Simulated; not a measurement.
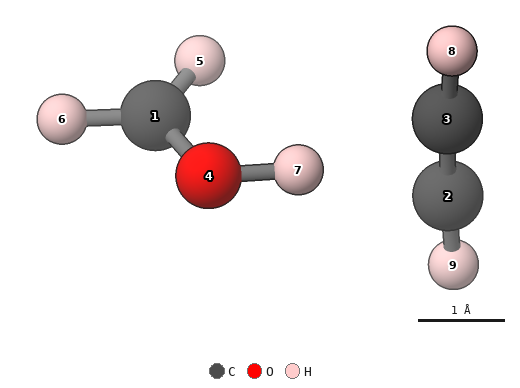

Figure 1. The structure (ball-and-stick view, seen at a tilt; atoms are numbered from 1 in the order of the input). Bond lengths as drawn: C–C 1.20 Å, C–H 1.07 to 1.09 Å, C–O 1.23 Å and H–O 1.05 Å.

## Run report: C3H5O (charge +1), single-point calculation

System: C3H5O, charge +1.
Method: RKS B3LYP-D4/def2-TZVPP.

The geometry comes from this level: PBE0-D4/def2-TZVP.

Input:
```yaml
crystal:
  periodic: [false, false, false]
  atoms:
    - {symbol: C, position_ang: [-0.786092, 0.646790, 1.465166]}
    - {symbol: C, position_ang: [0.214847, -0.607729, -1.701127]}
    - {symbol: C, position_ang: [1.292630, -0.345249, -1.235982]}
    - {symbol: O, position_ang: [-0.364960, -0.453818, 1.110310]}
    - {symbol: H, position_ang: [-0.715474, 1.519991, 0.808874]}
    - {symbol: H, position_ang: [-1.231892, 0.716097, 2.459018]}
    - {symbol: H, position_ang: [0.057492, -0.480307, 0.146429]}
    - {symbol: H, position_ang: [2.276841, -0.129150, -0.874267]}
    - {symbol: H, position_ang: [-0.716202, -0.858331, -2.166484]}
basis:
  gaussian: {orbitals: def2-TZVPP}
total_charge: 1
hamiltonian: {xc: {name: B3LYP}, dispersion: d4}
```

Hardware: 2 threads of Arm Neoverse V2, 23 GiB of memory available, shared host.

Launched with:
```bash
dft run in.yaml --threads 2 --pin off --events-out ev --progress --plain --max-ram 4352MiB
```

What the program printed:
```
Functional definition: B3LYP
  name "B3LYP"
  cite "Stephens, Devlin, Chabalowski & Frisch, J. Phys. Chem. 98, 11623 (1994) doi:10.1021/j100096a001"
  cite "Becke, Phys. Rev. A 38, 3098 (1988) doi:10.1103/PhysRevA.38.3098"
  cite "Lee, Yang & Parr, Phys. Rev. B 37, 785 (1988) doi:10.1103/PhysRevB.37.785"
  cite "Vosko, Wilk & Nusair, Can. J. Phys. 58, 1200 (1980) doi:10.1139/p80-159"
  parameter a0 = 0.2
  parameter ax = 0.72
  parameter ac = 0.81
  exchange = (1 - a0 - ax)*slater_x + ax*b88_x + a0*exact_x
  correlation = (1 - ac)*vwn_rpa_c + ac*lyp_c
986 factors; their error is unknown
mean field evaluation 1: about -5218.6288 eV, gradient 8.0e1 eV
mean field evaluation 2: about -5206.7377 eV, gradient 1.1e2 eV
mean field evaluation 4: about -5230.8286 eV, gradient 4.9e0 eV
mean field evaluation 8: about -5230.8799 eV, gradient 5.2e-1 eV
mean field evaluation 16: about -5230.8802 eV, gradient 2.9e-5 eV
mean field -5230.88018728 eV, -192.2313012644 hartree, gradient 2.9e-5 eV, S^2 0.000000; 0 other end points of the search recorded, 0 dependent functions left out
reference -5230.88042788 eV, -192.2313101064 hartree; 15, 15 occupied and 179, 179 virtual orbitals, 986 factors
Total energy: -5231.03143696 eV, -192.2368595879 hartree
```

Results in brief:

```tsv
quantity	value
outcome	converged
total energy	−5231.0314 eV
mean-field energy	−5230.8804 eV
dispersion energy	−0.1510 eV
SCF solution under orbital rotations	stable
wall time	2.1 s (CPU time 4.1 s)
peak memory	0.34 GiB
```
